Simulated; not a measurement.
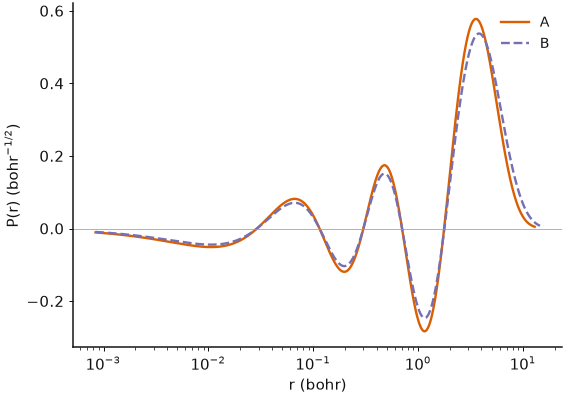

Two charge states of neodymium were computed: Nd in [Xe] 4f4 6s2 (4f5/2: 4); Nd⁺ in [Xe] 4f4 6s1 (4f5/2: 4). All numbers are computed, not measured: Dirac Kohn-Sham, PBE, spin-unpolarised, spherical densities, finite nucleus (the in-house radial solver).

The plot shows P(r) = r R(r) of the 6s orbital in both runs (large components where relativistic).

Assign A and B.

Answer. A is Nd⁺ in [Xe] 4f4 6s1 (4f5/2: 4) (⟨r⟩ = 4.02 bohr, eigenvalue −8.19 eV); B is Nd in [Xe] 4f4 6s2 (4f5/2: 4) (⟨r⟩ = 4.44 bohr, eigenvalue −3.50 eV). Fewer electrons screen less, so the orbital shrinks.

Run times: two timed runs behind this took 0.15 s of wall time each, on one thread (processor not recorded).
